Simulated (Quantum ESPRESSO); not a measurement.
**CsBr (Pm-3m): a mode Grüneisen parameter, worked out**

Wanted: a fit of frequency against volume for CsBr (Pm-3m), tested on a run that is left out of it.

Method: DFT PBE, scalar-relativistic, plane waves, PseudoDojo norm-conserving pseudopotentials, in Quantum ESPRESSO 7.5.

The database entry behind the starting cell differs from later determinations by our own check (0.1 to 0.3 % short, probably kX units), so it need not match the best structure at ambient conditions.

## (1) The relaxed structure

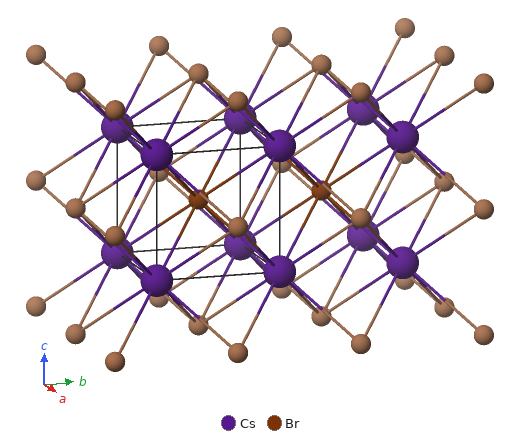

The starting structure, seen slightly off an axis (caesium purple, bromine brown). 1×2×1 cells are drawn. Some periodic images of atoms are drawn too.

Structure file:

```xyz
2
Lattice="4.3870 0.0000 0.0000 0.0000 4.3870 0.0000 0.0000 0.0000 4.3870" Properties=species:S:1:pos:R:3 pbc="T T T"
Cs    0.0000    0.0000    0.0000
Br    2.1935    2.1935    2.1935
```

This is the cell after its relaxation at this level of theory, not the database cell from which that began.

## (2) Runs at several volumes

The relaxed cell is scaled uniformly; in this structure symmetry fixes all atoms, so nothing has to be relaxed anew. Each volume gets a ground state and a response at Γ. The mode followed is the highest one without the macroscopic field, of symmetry T1u; longitudinal polar modes lie higher. Cutoff 55 Ry, k mesh 8×8×8.

From the response at V/V₀ = 0.97:

What it wrote:

```text
[banners, grids, parts of the stress and lines that vanish by symmetry left out]
Program PHONON v.7.5
     Reading xml data from directory:

[...]
Exchange-correlation= PBE
                           (   1   4   3   4   0   0   0)
[...]
kinetic-energy cut-off    =      55.0000  Ry
     charge density cut-off    =     220.0000  Ry
     convergence threshold     =      1.0E-18
[...]
Exchange-correlation= PBE
                           (   1   4   3   4   0   0   0)
[...]
q = (   0.0000000   0.0000000   0.0000000 )
     49 Sym.Ops. (with q -> -q+G )
     G cutoff =  375.3064  (  30551 G-vectors)     FFT grid: ( 40, 40, 40)
     number of k points=    35
[...]
Mode symmetry, O_h (m-3m)  point group:
[...]
Dielectric constant
[...]
End of electric fields calculation
          Dielectric constant in cartesian axis
          (       2.994476006       0.000000000       0.000000000 )
          (       0.000000000       2.994476006       0.000000000 )
          (       0.000000000       0.000000000       2.994476006 )
          Effective charges (d Force / dE) in cartesian axis without acoustic sum rule applied (asr)
           atom    1  Cs    Mean Z*:        1.32056
      Ex  (        1.32056        0.00000        0.00000 )
      Ey  (        0.00000        1.32056        0.00000 )
      Ez  (        0.00000        0.00000        1.32056 )
           atom    2  Br    Mean Z*:       -1.32202
      Ex  (       -1.32202        0.00000        0.00000 )
      Ey  (        0.00000       -1.32202        0.00000 )
      Ez  (        0.00000        0.00000       -1.32202 )
          Effective charges Sum: Mean:       -0.00146
[...]
Effective charges (d Force / dE) in cartesian axis with asr applied:
           atom    1  Cs    Mean Z*:        1.32129
[...]
atom    2  Br    Mean Z*:       -1.32129
[...]
Representation #   1 modes #   1   2   3
[...]
End of self-consistent calculation
     Convergence has been achieved
     Representation #   2 modes #   4   5   6
[...]
End of self-consistent calculation
     Convergence has been achieved
[...]
Dielectric constant in cartesian axis
          (       2.994476006       0.000000000       0.000000000 )
          (       0.000000000       2.994476006       0.000000000 )
          (       0.000000000       0.000000000       2.994476006 )
          Effective charges (d Force / dE) in cartesian axis without acoustic sum rule applied (asr)
           atom    1  Cs    Mean Z*:        1.32056
      Ex  (        1.32056        0.00000        0.00000 )
      Ey  (        0.00000        1.32056        0.00000 )
      Ez  (        0.00000        0.00000        1.32056 )
           atom    2  Br    Mean Z*:       -1.32202
      Ex  (       -1.32202        0.00000        0.00000 )
      Ey  (        0.00000       -1.32202        0.00000 )
      Ez  (        0.00000        0.00000       -1.32202 )
          Effective charges Sum: Mean:       -0.00146
[...]
Effective charges (d Force / dE) in cartesian axis with asr applied:
           atom    1  Cs    Mean Z*:        1.32129
[...]
atom    2  Br    Mean Z*:       -1.32129
[...]
q = (    0.000000000   0.000000000   0.000000000 )
[...]
freq (    1) =      -0.082438 [THz] =      -2.749842 [cm-1]
     freq (    2) =      -0.082438 [THz] =      -2.749842 [cm-1]
     freq (    3) =      -0.082438 [THz] =      -2.749842 [cm-1]
     freq (    4) =       1.832147 [THz] =      61.113854 [cm-1]
     freq (    5) =       1.832147 [THz] =      61.113854 [cm-1]
     freq (    6) =       1.832147 [THz] =      61.113854 [cm-1]
[...]
Mode symmetry, O_h (m-3m)  point group:
     freq (   1-   3) =         -2.7  [cm-1]   --> T_1u G_15  G_4- I
     freq (   4-   6) =         61.1  [cm-1]   --> T_1u G_15  G_4- I

   JOB DONE.
```

One volume, V/V₀ = 1, is held back as a test.

```tsv
V/V₀	volume (Å³/atom)	pressure (GPa)	ω (cm⁻¹)
0.97	40.950	0.40	61.11
1	42.217	0.00	held back
1.03	43.483	-0.34	49.21
```

## (3) The fit

The mode Grüneisen parameter is γ = −d ln ω / d ln V.

```tsv
ln(V/V₀)	ln ω
-0.0305	4.1127
0.0296	3.8961
```

A straight line through these points has the slope -3.609, so γ = 3.61; at V/V₀ = 1 it predicts ω = exp(4.0028 + 0.0000) = 54.75 cm⁻¹.

A parabola of pressure against ln V through V/V₀ = 0.97, 1 and 1.03 gives the bulk modulus B = −dP/d ln V = 12.3 GPa at V₀. With ω₀ from the fitted line the pressure coefficient follows as dω/dP = γ ω₀ / B = 3.61 × 54.7 / 12.3 = 16.1 cm⁻¹/GPa.

## (4) The run that was held back

What it wrote:

```text
[banners, grids, parts of the stress and lines that vanish by symmetry left out]
[banner, memory and clock lines left out]
Program PHONON v.7.5

[...]
Exchange-correlation= PBE
                           (   1   4   3   4   0   0   0)
[...]
(  10 q-points):
[...]
kinetic-energy cut-off    =      55.0000  Ry
     charge density cut-off    =     220.0000  Ry
     convergence threshold     =      1.0E-18
[...]
Exchange-correlation= PBE
                           (   1   4   3   4   0   0   0)
[...]
q = (   0.0000000   0.0000000   0.0000000 )
     49 Sym.Ops. (with q -> -q+G )
     G cutoff =  383.0053  (  31439 G-vectors)     FFT grid: ( 40, 40, 40)
     number of k points=    35
[...]
Mode symmetry, O_h (m-3m)  point group:
[...]
Dielectric constant
[...]
End of electric fields calculation
          Dielectric constant in cartesian axis
          (       2.936626151       0.000000000       0.000000000 )
          (      -0.000000000       2.936626151       0.000000000 )
          (       0.000000000       0.000000000       2.936626151 )
          Effective charges (d Force / dE) in cartesian axis without acoustic sum rule applied (asr)
           atom    1  Cs    Mean Z*:        1.31773
      Ex  (        1.31773        0.00000       -0.00000 )
      Ey  (        0.00000        1.31773        0.00000 )
      Ez  (        0.00000        0.00000        1.31773 )
           atom    2  Br    Mean Z*:       -1.31920
      Ex  (       -1.31920        0.00000        0.00000 )
      Ey  (        0.00000       -1.31920        0.00000 )
[...]
Mode symmetry, C_4v (4mm)  point group:
[...]
Representation #   1 mode #   1
[...]
Convergence has been achieved
     Representation #   2 mode #   2
[...]
Convergence has been achieved
     Representation #   3 modes #   3   4
[...]
Convergence has been achieved
     Representation #   4 modes #   5   6
[...]
Convergence has been achieved
[...]
q = (    0.250000000  -0.500000000  -0.500000000 )
[...]
freq (    5) =       2.060366 [THz] =      68.726398 [cm-1]
     freq (    6) =       2.060366 [THz] =      68.726398 [cm-1]
[...]
Mode symmetry, C_4v (4mm)  point group:
     freq (   1-   1) =         41.1  [cm-1]   --> A_1  G_1 D_1
     freq (   2-   3) =         50.6  [cm-1]   --> E    G_5 D_5
     freq (   4-   4) =         57.4  [cm-1]   --> B_2  G_4 D_2'
     freq (   5-   6) =         68.7  [cm-1]   --> E    G_5 D_5
[...]
Mode symmetry, O_h (m-3m)  point group:
[...]
Representation #   1 modes #   1   2   3
[...]
End of self-consistent calculation
     Convergence has been achieved
     Representation #   2 modes #   4   5   6
[...]
End of self-consistent calculation
     Convergence has been achieved
[...]
q = (   -0.500000000  -0.500000000  -0.500000000 )
[...]
freq (    1) =       1.531857 [THz] =      51.097259 [cm-1]
     freq (    2) =       1.531857 [THz] =      51.097259 [cm-1]
     freq (    3) =       1.531857 [THz] =      51.097259 [cm-1]
     freq (    4) =       2.041702 [THz] =      68.103837 [cm-1]
     freq (    5) =       2.041702 [THz] =      68.103837 [cm-1]
     freq (    6) =       2.041702 [THz] =      68.103837 [cm-1]
[...]
Mode symmetry, O_h (m-3m)  point group:
     freq (   1-   3) =         51.1  [cm-1]   --> T_1u G_15  G_4-
     freq (   4-   6) =         68.1  [cm-1]   --> T_2g G_25' G_5+
```

It gives 55.08 cm⁻¹ against the predicted 54.75 cm⁻¹, a miss of 0.3 cm⁻¹.

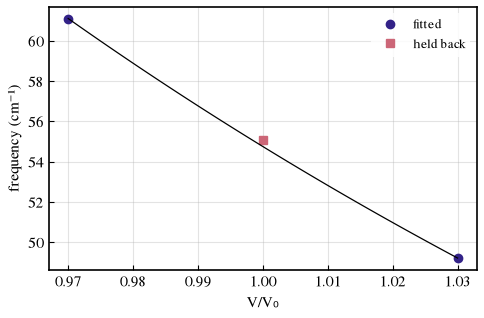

Frequency against volume, with the power-law fit.

## (5) What came out

- mode Grüneisen parameter: 3.609
- bulk modulus: 12.3 GPa
- pressure coefficient: 16.1 cm⁻¹/GPa

In words: The highest optical mode of CsBr (Pm-3m) without the LO-TO term stiffens by 16.1 cm⁻¹ a GPa near the relaxed volume, with γ = 3.61. The power law meets all 3 runs within 0.61 %; between neighbouring volumes γ runs from 3.41 to 3.81. Such a coefficient turns a measured shift of this mode into a hydrostatic stress; uniaxial or biaxial stress splits the mode and needs deformation potentials. These are harmonic values at zero temperature for the structure held cubic, which a run at Γ can't show to be stable; the bulk modulus rests on three points.

Wall times in the study that this comes from, which may hold more runs than are used here (PBE, CsBr, 2 atoms, k-mesh 8×8×8, cutoff 55 Ry), all on 4 MPI ranks of Arm Neoverse V2, shared host:

| program | run | q-mesh | runs | wall time |
| --- | --- | --- | --- | --- |
| Quantum ESPRESSO's pw.x | SCF | – | 3 | 7.1 to 7.3 s each |
| Quantum ESPRESSO's ph.x | phonons by linear response | 4×4×4 | 1 | 34 min |
| Quantum ESPRESSO's ph.x | phonons by linear response | – | 2 | 92 to 93 s each |

Each time is that of one step. Some steps read the files of earlier runs, which need not all be listed here.

[Host names and launcher messages were left out of these logs when they were recorded.]

[Logs are printed without paths, hosts, clocks, repeated set-up lines and the standing remarks that a program may print on its own settings, such as how far it seeks lower states.]

[Hosts, paths, dates, database ids (printed as entryN), source tags and the programs' standing remarks are cut or masked in the printed files.]
